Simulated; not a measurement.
# ε₂ of MoS₂: LDA, PBE and r²SCAN compared

MoS₂ (space group R3m, No. 160), with a = 3.160 Å and c = 18.450 Å. The same cell was run with LDA, PBE and r²SCAN on 10 × 10 × 10 k-points, from independent transitions between the bands. The plot shows ε₂ for a field along the optic axis.

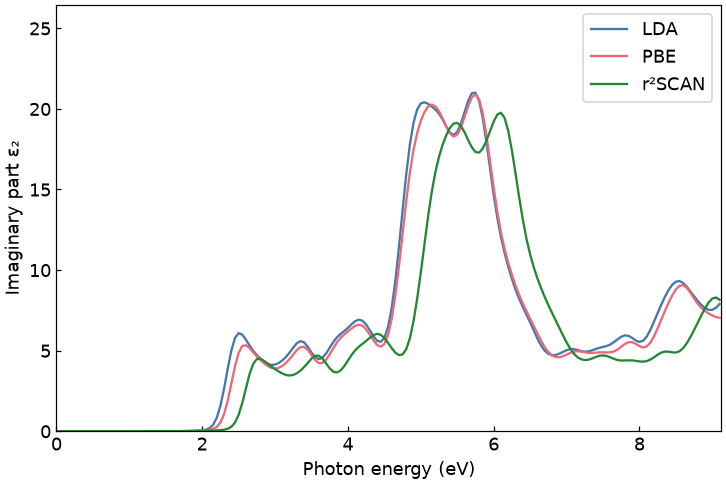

| functional | ε∞, field along the optic axis |
| --- | --- |
| LDA | 9.93 |
| PBE | 9.60 |
| r²SCAN | 8.89 |

Small bumps can be left over from the k-mesh. Local fields are left out. All of these functionals as a rule give too small a gap.

Values given without a source come from calculations.

Run times and hardware (SCF and optical response, MoS2, 3 atoms, k-mesh 8×8×8, dense mesh 10×10×10), all on 4 threads of Intel Xeon Platinum 8488C (Sapphire Rapids), shared host:

| level | cutoff | wall time |
| --- | --- | --- |
| PBE | 420 eV | 40 s |
| LDA | 420 eV | 39 s |
| r2SCAN | 500 eV | 49 s |
